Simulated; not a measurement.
**Charge state 0 of V_Mg in MgO (Fm-3m)**

One charge state (0) of a vacancy in MgO (Fm-3m), run in a cell of 54 host atoms with 1 Mg taken out.

Method: plane-wave PAW DFT, r2SCAN; relaxation and single points of a defect supercell.

**1. Set-up**

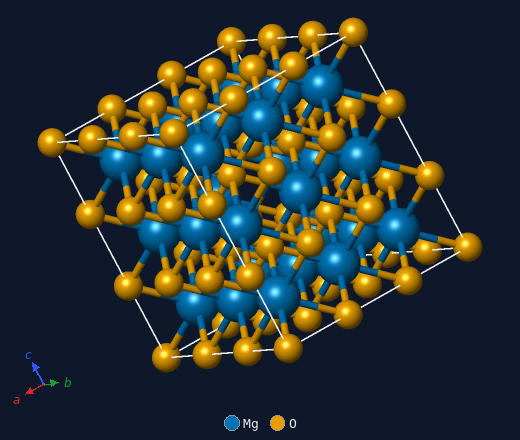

The cell as given, slightly off an axis (magnesium blue, oxygen orange). Bonds to atoms that aren't drawn are left out. Some periodic images of atoms are drawn too.

The cell holds 53 atoms: 26 Mg and 27 O. Its edges and angles: a = 8.658 Å, b = 8.658 Å, c = 8.658 Å, α = 60.0°, β = 60.0°, γ = 60.0°. It derives from MgO (space group Fm-3m). Nearest the centre at fractional (0.667, 0.667, 0.333): O28 at 2.04 Å, O32 at 2.04 Å, O44 at 2.04 Å, O34 at 2.04 Å, O50 at 2.04 Å, O46 at 2.04 Å, Mg15 at 2.89 Å, Mg39 at 2.89 Å.

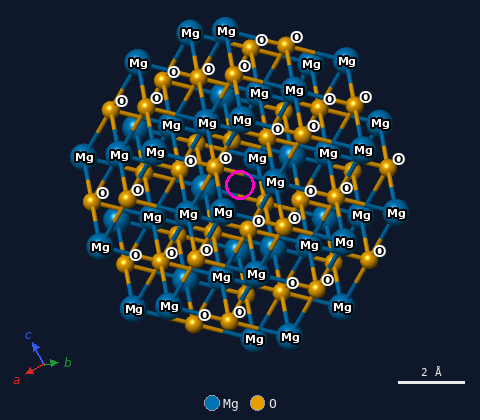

The atoms within 5 Å of the centre. A ring marks the centre wherever it is empty.

Known beforehand: the electronic dielectric constant, 3.24, and the static one, 10.37, from a response run on this crystal (DFPT, PBEsol) at that run's own cell.

The relaxed host is scaled by −3.0 % along all axes; the dielectric constants are those of the unstrained host.

The cell's shortest repeat is 8.7 Å.

Spin is on, and the cell's moment is fixed at 2 μB.

**2. Relaxation, r2SCAN**

Each atom starts 0.05 Å or so off its site in a random direction: a symmetric start keeps its symmetry, and would miss off-centre moves and Jahn–Teller distortions. Forces are taken at one point at (¼, ¼, ¼). The moment is locked at 2 μB to get this spin state; other moments, where tried, are runs of their own.

File q0_M2.relax/input.yaml:

```yaml
crystal:
  lattice:
    - [0.0, 6.12190562, 6.12190562]
    - [6.12190562, 0.0, 6.12190562]
    - [6.12190562, 6.12190562, 0.0]
  atoms:
    - { symbol: Mg, position: [0.0, 0.0, 0.0] }
    - { symbol: O, position: [0.16666667, 0.16666667, 0.16666667] }
    - { symbol: Mg, position: [0.0, 0.0, 0.33333333] }
    - { symbol: O, position: [0.16666667, 0.16666667, 0.5] }
    - { symbol: Mg, position: [0.0, 0.0, 0.66666667] }
    - { symbol: O, position: [0.16666667, 0.16666667, 0.83333333] }
    - { symbol: Mg, position: [0.0, 0.33333333, 0.0] }
    - { symbol: O, position: [0.16666667, 0.5, 0.16666667] }
    - { symbol: Mg, position: [0.0, 0.33333333, 0.33333333] }
    - { symbol: O, position: [0.16666667, 0.5, 0.5] }
    - { symbol: Mg, position: [0.0, 0.33333333, 0.66666667] }
    - { symbol: O, position: [0.16666667, 0.5, 0.83333333] }
    - { symbol: Mg, position: [0.0, 0.66666667, 0.0] }
    - { symbol: O, position: [0.16666667, 0.83333333, 0.16666667] }
    - { symbol: Mg, position: [0.0, 0.66666667, 0.33333333] }
    - { symbol: O, position: [0.16666667, 0.83333333, 0.5] }
    - { symbol: Mg, position: [0.0, 0.66666667, 0.66666667] }
    - { symbol: O, position: [0.16666667, 0.83333333, 0.83333333] }
    - { symbol: Mg, position: [0.33333333, 0.0, 0.0] }
    - { symbol: O, position: [0.5, 0.16666667, 0.16666667] }
    - { symbol: Mg, position: [0.33333333, 0.0, 0.33333333] }
    - { symbol: O, position: [0.5, 0.16666667, 0.5] }
    - { symbol: Mg, position: [0.33333333, 0.0, 0.66666667] }
    - { symbol: O, position: [0.5, 0.16666667, 0.83333333] }
    - { symbol: Mg, position: [0.33333333, 0.33333333, 0.0] }
    - { symbol: O, position: [0.5, 0.5, 0.16666667] }
    - { symbol: Mg, position: [0.33333333, 0.33333333, 0.33333333] }
    - { symbol: O, position: [0.5, 0.5, 0.5] }
    - { symbol: Mg, position: [0.33333333, 0.33333333, 0.66666667] }
    - { symbol: O, position: [0.5, 0.5, 0.83333333] }
    - { symbol: Mg, position: [0.33333333, 0.66666667, 0.0] }
    - { symbol: O, position: [0.5, 0.83333333, 0.16666667] }
    - { symbol: Mg, position: [0.33333333, 0.66666667, 0.33333333] }
    - { symbol: O, position: [0.5, 0.83333333, 0.5] }
    - { symbol: Mg, position: [0.33333333, 0.66666667, 0.66666667] }
    - { symbol: O, position: [0.5, 0.83333333, 0.83333333] }
    - { symbol: Mg, position: [0.66666667, 0.0, 0.0] }
    - { symbol: O, position: [0.83333333, 0.16666667, 0.16666667] }
    - { symbol: Mg, position: [0.66666667, 0.0, 0.33333333] }
    - { symbol: O, position: [0.83333333, 0.16666667, 0.5] }
    - { symbol: Mg, position: [0.66666667, 0.0, 0.66666667] }
    - { symbol: O, position: [0.83333333, 0.16666667, 0.83333333] }
    - { symbol: Mg, position: [0.66666667, 0.33333333, 0.0] }
    - { symbol: O, position: [0.83333333, 0.5, 0.16666667] }
    - { symbol: Mg, position: [0.66666667, 0.33333333, 0.33333333] }
    - { symbol: O, position: [0.83333333, 0.5, 0.5] }
    - { symbol: Mg, position: [0.66666667, 0.33333333, 0.66666667] }
    - { symbol: O, position: [0.83333333, 0.5, 0.83333333] }
    - { symbol: Mg, position: [0.66666667, 0.66666667, 0.0] }
    - { symbol: O, position: [0.83333333, 0.83333333, 0.16666667] }
    - { symbol: O, position: [0.83333333, 0.83333333, 0.5] }
    - { symbol: Mg, position: [0.66666667, 0.66666667, 0.66666667] }
    - { symbol: O, position: [0.83333333, 0.83333333, 0.83333333] }
  host:
    repeats: [3, 3, 3]
    atoms:
      - { symbol: Mg, position: [0.0, 0.0, 0.0] }
      - { symbol: O, position: [0.5, 0.5, 0.5] }
basis:
  ecutwfc: 500
  xc_grid: 2
hamiltonian:
  xc: r2scan
  pseudopotentials: { kind: paw, paw: { folder: soft_1 } }
kpoints:
  mp_grid: { grid: [1, 1, 1], shift: [0.25, 0.25, 0.25] }
magnetization:
  spin_polarized: true
  initial_magnetization: 2
  spin_locking: { lock_magnetization: hard }
scf:
  occupations: { method: fixed }
  max_iter: 100
output:
  forces: true
  charged_corrections:
    epsilon: 3.24
    static_epsilon: 10.37
    defect_position: [0.666667, 0.666667, 0.333333]
relax:
  f_tol: 0.02
  max_steps: 80
  random_displacement: { amplitude: 0.05, seed: 5398 }
checkpoint:
  write: "../q0_M2.relax.run"
  compress: false
  write_wavefunctions: true
  write_every: 100000
```

On the command line:

```console
$ dft run input.yaml --threads 4 --pin off --max-ram 7536MiB --backend cpu --events-out ev --progress --plain --runs-dir out
```

Numbers of over 12 decimals in the logs are rounded to 6 here.

Output:

```text
[... repeated set-up lines and file paths are left out, and long positions are rounded to six places ...]
Warning: This run holds its total moment fixed (magnetization.spin_locking.lock_magnetization: hard) and mixes its density by anderson or broyden (scf.mixing.algorithm, typed or taken by auto). [...]
Engine: dft, aarch64-unknown-linux-gnu
Pseudopotentials: kind: paw
Pseudopotential: Mg, paw, valence charge 10, recommended cutoff 500 eV (meta_gga), soft_1/Mg.paw
Pseudopotential: O, paw, valence charge 6, recommended cutoff 500 eV (meta_gga), soft_1/O.paw
Functional definition: r2SCAN
  parameter k0 = 0.174
  parameter k1 = 0.065
  parameter a1 = 4.9479
  exchange = r2scan_x(k0 = k0, k1 = k1, a1 = a1)
  correlation = r2scan_c
Crystal: 53 atoms, lattice volume = 458.870 Å³
Basis set: ecut = 500 eV, 11575 PW (Γ), exchange–correlation on 128×128×128 points (8 copies of the dense FFT grid, shifted against one another)
Bands: 265, of which v1, the nominal top of the filled ones, is band 211 counted from 1 (210 counted from 0)
Symmetry: 1 space group operations
k-points: 1
Non-local potential: Mg, projectors of the file, l = 0: 3, l = 1: 2, l = 2: 1
Non-local potential: O, projectors of the file, l = 0: 2, l = 1: 2, l = 2: 1
PAW form: soft (Blöchl's): semilocal exchange-correlation on the pseudo side does not see the compensation charge
PAW frozen core: Mg, regenerated for the run's functional (the file was generated under x = pbe(κ = 0.804, μ = 0.219515), c = pbe(β = 0.066725))
PAW frozen core: O, regenerated for the run's functional (the file was generated under x = pbe(κ = 0.804, μ = 0.219515), c = pbe(β = 0.066725))
PAW one-centre angular grid: Mg, 302 points (default); XC on 224 Gauss nodes
PAW one-centre angular grid: O, 302 points (default); XC on 160 Gauss nodes
Initial density: superposition of atomic densities (chi_scale 0.1, normalization cell, long waves kept (reshape's long-wave potential 0.26 eV rms))
Starting moments: Σ|m| = 2 μB on 53 of 53 sites
Initial wavefunctions: pseudopotential atomic-orbital guess
Functional: x = r2scan, c = r2scan; τ floored in thin density (d = 2e-4 eV/Å³)
SCF iter   1: F=—  HF=-65504.519895 eV  |F-HF|=—  |Δ(HF+E_count)|=         —  Δρ=5.17e-2 (↑3.83e-2 ↓5.17e-2)  dr2=2.24e1  dr2_τ=6.73e-1  dr2_m=8.69e-1  M=2.000 μB ∫|m|=2.104 μB  β_m=1.20  ethr=3.10e-3  ⟨swp⟩=5.0  Hψ=1568  notcnv=0  defer=102
preconditioner: auto → Resta (q_TF=auto, 2.690 Å⁻¹)  ε∞=3.0  [insulator: Δε(μ)=0.080 eV  Ē_g=17.924 eV  n_scr=168 (ndim 8)  ℏωp=25.4 eV  f_vac=0.001  ε∞_Penn≈3.0]
spin=Collinear: Resta preconditioning applied to the charge; magnetization (m = ρ↑ − ρ↓) channel mixes plain (no charge-response kernel on spin).
SCF iter   2: F=—  HF=-65509.543707 eV  |F-HF|=—  |Δ(HF+E_count)|=    5.02e0  Δρ=3.05e-2 (↑3.05e-2 ↓3.01e-2)  dr2=1.06e1  dr2_τ=1.02e-1  dr2_m=1.49e-1  M=2.000 μB ∫|m|=2.272 μB  β_m=1.20  ethr=3.10e-3  ⟨swp⟩=2.5  Hψ=863  notcnv=0  defer=99  κ⁻¹=1.0e0(r=1)
SCF iter   3: F=—  HF=-65512.512246 eV  |F-HF|=—  |Δ(HF+E_count)|=    2.97e0  Δρ=2.95e-2 (↑1.70e-2 ↓2.95e-2)  dr2=8.14e0  dr2_τ=9.92e-2  dr2_m=4.93e-1  M=2.000 μB ∫|m|=2.332 μB  β_m=1.20  ethr=2.51e-3  ⟨swp⟩=2.0  Hψ=669  notcnv=0  defer=104  κ⁻¹=2.0e-1(r=2)
SCF iter   4: F=—  HF=-65512.687308 eV  |F-HF|=—  |Δ(HF+E_count)|=   1.75e-1  Δρ=2.17e-2 (↑1.59e-2 ↓2.17e-2)  dr2=4.47e0  dr2_τ=6.45e-2  dr2_m=2.70e-1  M=2.000 μB ∫|m|=2.283 μB  β_m=1.20  ethr=1.93e-3  ⟨swp⟩=2.0  Hψ=592  notcnv=0  defer=104  κ⁻¹=1.5e-1(r=3)
SCF iter   5: F=—  HF=-65513.570514 eV  |F-HF|=—  |Δ(HF+E_count)|=   8.83e-1  Δρ=1.34e-2 (↑1.00e-2 ↓1.34e-2)  dr2=1.77e0  dr2_τ=2.92e-2  dr2_m=1.01e-1  M=2.000 μB ∫|m|=2.269 μB  β_m=1.20  ethr=1.06e-3  ⟨swp⟩=2.0  Hψ=666  notcnv=0  defer=104  κ⁻¹=5.8e-2(r=4)
SCF iter   6: F=—  HF=-65514.455253 eV  |F-HF|=—  |Δ(HF+E_count)|=   8.85e-1  Δρ=1.99e-2 (↑4.58e-3 ↓1.99e-2)  dr2=2.51e0  dr2_τ=4.80e-2  dr2_m=3.97e-1  M=2.000 μB ∫|m|=2.309 μB  β_m=1.20  ethr=4.20e-4  ⟨swp⟩=3.0  Hψ=718  notcnv=0  defer=104  κ⁻¹=1.3e-2(r=5)
SCF iter   7: F=—  HF=-65514.468453 eV  |F-HF|=—  |Δ(HF+E_count)|=   1.32e-2  Δρ=1.54e-2 (↑3.74e-3 ↓1.54e-2)  dr2=1.61e0  dr2_τ=2.74e-2  dr2_m=2.21e-1  M=2.000 μB ∫|m|=2.276 μB  β_m=1.20  ethr=4.20e-4  ⟨swp⟩=2.0  Hψ=565  notcnv=0  defer=104  κ⁻¹=5.3e-3(r=6)
SCF iter   8: F=—  HF=-65514.444303 eV  |F-HF|=—  |Δ(HF+E_count)|=   2.41e-2  Δρ=1.46e-2 (↑3.57e-3 ↓1.46e-2)  dr2=1.51e0  dr2_τ=2.55e-2  dr2_m=2.03e-1  M=2.000 μB ∫|m|=2.270 μB  β_m=1.20  ethr=3.81e-4  ⟨swp⟩=1.0  Hψ=497  notcnv=0  defer=102  κ⁻¹=3.3e-3(r=7)
SCF iter   9: F=—  HF=-65514.444038 eV  |F-HF|=—  |Δ(HF+E_count)|=   2.66e-4  Δρ=1.22e-2 (↑2.55e-3 ↓1.22e-2)  dr2=8.89e-1  dr2_τ=1.61e-2  dr2_m=1.57e-1  M=2.000 μB ∫|m|=2.260 μB  β_m=1.20  ethr=3.58e-4  ⟨swp⟩=2.0  Hψ=521  notcnv=0  defer=104  κ⁻¹=2.6e-3(r=8)
SCF iter  10: F=—  HF=-65514.489580 eV  |F-HF|=—  |Δ(HF+E_count)|=   4.55e-2  Δρ=1.68e-2 (↑1.57e-3 ↓1.68e-2)  dr2=1.99e0  dr2_τ=3.09e-2  dr2_m=2.93e-1  M=2.000 μB ∫|m|=2.288 μB  β_m=1.20  ethr=2.11e-4  ⟨swp⟩=2.0  Hψ=439  notcnv=0  defer=104  κ⁻¹=2.7e-3(r=8)
[...]
relax step   3: F+E_penalty+E_count = -65515.87439384 eV  Δ(F+E_penalty+E_count) = -5.143e-1 eV  max|allowed force component| = 1.475e-1 eV/Å  Δτ_max = 0.0682 Å  (19 SCF iters, dr2 threshold 4.33e-5 eV, accepted)
relax step   4: F+E_penalty+E_count = -65515.88611931 eV  Δ(F+E_penalty+E_count) = -1.173e-2 eV  max|allowed force component| = 4.650e-2 eV/Å  Δτ_max = 0.0093 Å  (16 SCF iters, dr2 threshold 1.36e-6 eV, accepted)
relax step   5: F+E_penalty+E_count = -65515.88690410 eV  Δ(F+E_penalty+E_count) = -7.848e-4 eV  max|allowed force component| = 4.202e-2 eV/Å  Δτ_max = 0.0060 Å  (17 SCF iters, accepted)
relax step   6: F+E_penalty+E_count = -65515.88525441 eV  Δ(F+E_penalty+E_count) = +1.650e-3 eV  max|allowed force component| = 9.914e-2 eV/Å  Δτ_max = 0.0080 Å  (16 SCF iters, rejected (line search))
[...]
relax step   7: F+E_penalty+E_count = -65515.88723446 eV  Δ(F+E_penalty+E_count) = -3.304e-4 eV  max|allowed force component| = 6.612e-3 eV/Å  Δτ_max = 0.0025 Å  (16 SCF iters, accepted)
NSCF: frozen V_eff on 1 k-points
the band table was solved once a step of the walk had ended and its energy, with any forces and stress, was formed, with the checks that follow a solve (2212 applications of the Hamiltonian). They found nothing against the state; [...]
iter 1 solved again at ethr=1.24e-12 eV; its pass at ethr=3.10e-3 eV (dr2=5.23e-9 eV) is discarded
SCF iter   1: F=—  HF=-65515.887234 eV  |F-HF|=—  |Δ(HF+E_count)|=         —  Δρ=9.14e-7 (↑2.86e-7 ↓9.14e-7)  dr2=5.15e-9  dr2_τ=1.07e-10  dr2_m=8.34e-10  M=2.000 μB ∫|m|=2.240 μB  β_m=1.20  ethr=1.24e-12  ⟨swp⟩=3.0  Hψ=1894  notcnv=0
SCF iter   2: F=-65515.887234 eV  HF=-65515.887234 eV  |F-HF|=5.75e-10  |Δ(HF+E_count)|=  8.00e-11  Δρ=3.27e-7 (↑3.27e-7 ↓2.83e-7)  dr2=6.12e-10  dr2_τ=3.35e-11  dr2_m=1.30e-10  M=2.000 μB ∫|m|=2.240 μB  ethr=1.22e-12  ⟨swp⟩=2.0  Hψ=940  notcnv=0
SCF 8 converged in 2 iterations: F = -65515.887234 eV  dr2 = 6.12e-10
NSCF: frozen V_eff on 1 k-points
the band table was solved once a step of the walk had ended and its energy, with any forces and stress, was formed, with the checks that follow a solve (1592 applications of the Hamiltonian). They found nothing against the state; [...]
SCF converged after 2 iterations
Stability not checked: this state was not tested for a lower state beside it, because the mixer in use, unlike msr1, does not test its closes by its own steps (another_mixer; see scf.mixing.algorithm and scf.lower_state_search)
Magnetization: 2.0000 μB (212.0000 up, 210.0000 down)
Absolute magnetization: 2.2382 μB (∫|ρ↑−ρ↓|, with the PAW one-centre terms)
Spin contamination: 0.0039 ħ² per cell (⟨S²⟩ above its minimum at these occupations)
Per-site moments (μB) at R_I (Å): [(0.000616787, 0.813119), (0.062414, 0.841540), (-0.000430337, 0.841689), [... 50 left out ...]
Free energy (F): -65515.887234 eV
Harris-Foulkes:  -65515.887234 eV  (|F-HF|=5.75e-10)
Internal energy: -65515.887234 eV  (E = F + TS)
E sigma→0 (E₀):  -65515.887234 eV
Fermi energy:    8.543084 (↑ 8.303948, ↓ 8.543084) eV
--- Per-component energies (eV) ---
  E_band       = -7786.165702
  E_kinetic    = 6593.157085
  E_local      = -43925.284899  (includes V_loc(G=0)·N_el)
  E_nonlocal   = 6472.541806
  E_hartree    = 14678.893900
  E_xc         = -2655.679813
  E_vxc        = -3823.165612  (∫ρ·V_xc dr)
  E_paw        = -12356.998064  (= ΣΔE_a)
  E_vpaw       = -2703.380856  (= ΣTr[D̂ρ^β])
  E_aug_tail   = 0.007423  (compensation charges beyond the density's cutoff)
  E_vtau       = 242.171452  (kinetic-family band-sum trace: ∫τ·v_τ [+ j·A + Jᵃ·Aᵃ] dr)
  E_ewald      = -34320.980852
  E_core_change = -1.543820  (= ΣΔE_core)
  E_smearing   = -0.000000  (= −TS)
  E_closure    = 0.000000  (closes the sum)
  Σ components = -65515.887234   (vs F -65515.887234, Δ=0.00e0)
--- Forces (eV/Å), atoms counted from 1 ---
  atom   1  Mg     0.00187463    -0.00155213     0.00132943
  atom   2  O     -0.00122666     0.00038013    -0.00140993
  [... 25 atoms left out ...]
  atom  28  O      0.00016439     0.00177416    -0.00180381
  [... 3 atoms left out ...]
  atom  32  O      0.00074400     0.00388208    -0.00085663
  [... 1 atom left out ...]
  atom  34  O     -0.00209183     0.00167287    -0.00034192
  atom  35  Mg    -0.00447624     0.00043727    -0.00276421
  [... 8 atoms left out ...]
  atom  44  O      0.00222422     0.00182768    -0.00171823
  atom  45  Mg     0.00215355     0.00038054    -0.00023468
  atom  46  O      0.00114284     0.00061244    -0.00054795
  atom  47  Mg    -0.00063672    -0.00428648     0.00349129
  [... 2 atoms left out ...]
  atom  50  O     -0.00023393     0.00163038    -0.00371871
  [... 1 atom left out ...]
  atom  52  Mg    -0.00230563    -0.00218364     0.00011401
  [... 1 atom left out ...]
  max |Σ_I F_I| component: 4.64e-3 eV/Å
--- Band table (eV) ---
  k-point 0 ↑: bands = ["-66.2289", "-66.2284", "-66.2253", "-66.2251", [... 257 left out ...] "22.8482", "22.8488", "22.9970", "23.1329"]
  k-point 0 ↓: bands = ["-66.2294", "-66.2289", "-66.2258", "-66.2255", [... 257 left out ...] "22.9385", "22.9391", "23.0429", "23.1701"]
--- Relaxed structure (7 steps of the walk, 6 accepted, 0 SCFs on fresh bases) ---
  F+E_penalty+E_count = -65515.88723446 eV   max|allowed force component| = 6.612e-3 eV/Å
  atoms:
    - { symbol: Mg, position: [0.001154, 0.002195, -0.001575] }
    - { symbol: O, position: [0.166454, 0.167647, 0.165790] }
    [... 25 atoms left out ...]
    - { symbol: O, position: [0.492823, 0.493965, 0.505981] }
    [... 3 atoms left out ...]
    - { symbol: O, position: [0.492715, 0.841166, 0.158715] }
    [... 1 atom left out ...]
    - { symbol: O, position: [0.492810, 0.841243, 0.506125] }
    - { symbol: Mg, position: [0.339477, 0.667700, 0.659369] }
    [... 8 atoms left out ...]
    - { symbol: O, position: [0.840018, 0.493894, 0.158733] }
    - { symbol: Mg, position: [0.666534, 0.339456, 0.332448] }
    - { symbol: O, position: [0.840040, 0.493972, 0.506077] }
    - { symbol: Mg, position: [0.666414, 0.340561, 0.659449] }
    [... 2 atoms left out ...]
    - { symbol: O, position: [0.840099, 0.841259, 0.158840] }
    [... 1 atom left out ...]
    - { symbol: Mg, position: [0.666316, 0.667494, 0.660605] }
    [... 1 atom left out ...]
```

Elapsed: 4.7 min, on 4 threads of Arm Neoverse V1, shared host; peak memory 2.1 GiB; 19 min of CPU time.

Step by step:

```csv
step,energy less that of the first step (eV),largest force component (eV/Å)
1,0.0000,1.5146
2,-0.8892,0.8323
3,-1.4035,0.1475
4,-1.4152,0.0465
5,-1.4160,0.0420
6,-1.4144,0.0991
7,-1.4164,0.0066
```

Relaxation step 6 was tried and not accepted.

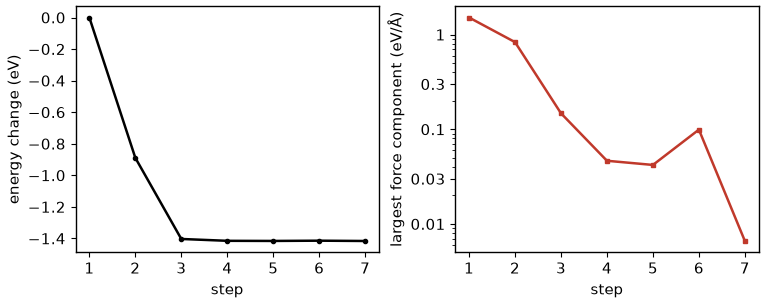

Energy and largest force along the relaxation.

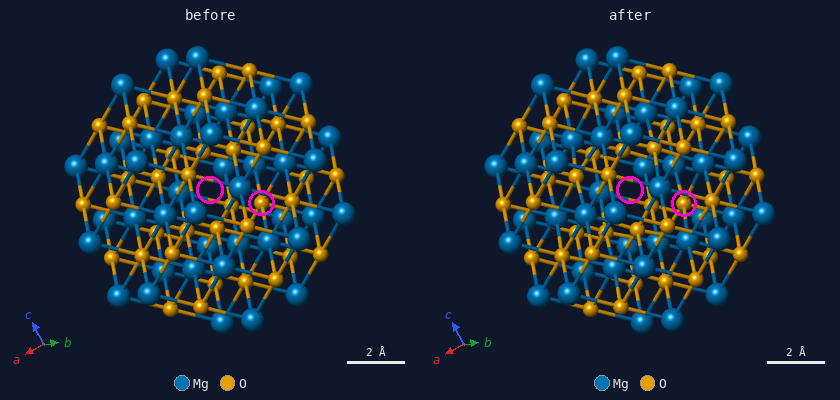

Before and after: the atoms that start within 5 Å of the centre. O32, which moves most, is ringed if it is among them. A ring with no atom in it marks the empty centre.

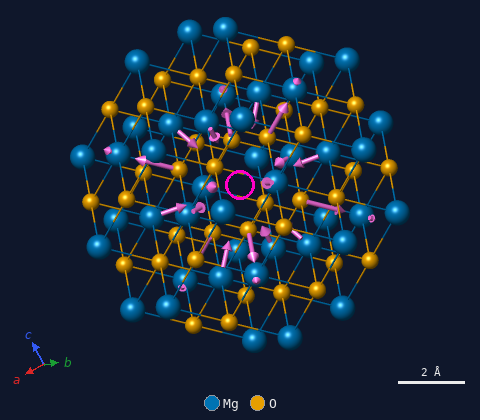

Displacements in the relaxation from the typed sites near the centre, exaggerated, the mean shift taken out; the longest in the cell stands for 0.09 Å. A ring marks the centre wherever it is empty.

The atoms that moved most (Å, from the sites as typed, ahead of the random displacement, the mean shift of all atoms taken out):

```
atom      dx      dy      dz  length
 O32  -0.001  -0.086   0.000   0.086
 O50   0.001   0.000   0.086   0.086
 O34   0.086   0.000   0.001   0.086
 O44  -0.086  -0.001   0.000   0.086
 O46   0.000   0.085   0.000   0.085
 O28   0.000   0.000  -0.085   0.085
Mg37   0.000   0.040  -0.040   0.057
Mg13   0.040   0.000  -0.039   0.056
```

The largest force component ends at 0.0066 eV/Å, within the tolerance of 0.02 eV/Å. The energy fell by 1.42 eV, counted from the randomly displaced start.

Neighbours of the ideal centre at the end:

| atom | distance (Å) |
| --- | --- |
| O46 | 2.119 |
| O28 | 2.122 |
| O34 | 2.127 |
| O44 | 2.127 |
| O50 | 2.131 |
| O32 | 2.134 |
| Mg47 | 2.823 |
| Mg9 | 2.826 |
| Mg35 | 2.828 |
| Mg13 | 2.832 |
| Mg21 | 2.835 |
| Mg52 | 2.835 |
| Mg15 | 2.837 |
| Mg37 | 2.837 |
| Mg45 | 2.837 |
| Mg39 | 2.841 |

[end of part 1 of 2]

[Logs are printed without paths, hosts, clocks, repeated set-up lines and the standing remarks that a program may print on its own settings, such as how far it seeks lower states.]

[Hosts, paths, dates, database ids (printed as entryN), source tags and the programs' standing remarks are cut or masked in the printed files.]

[A defect's name tells the site on which it was built; relaxed atoms can leave that site.]

[For some hosts the program warned that the k-mesh of the response run may be too coarse for force constants and the static dielectric constant; such warnings are not shown here.]
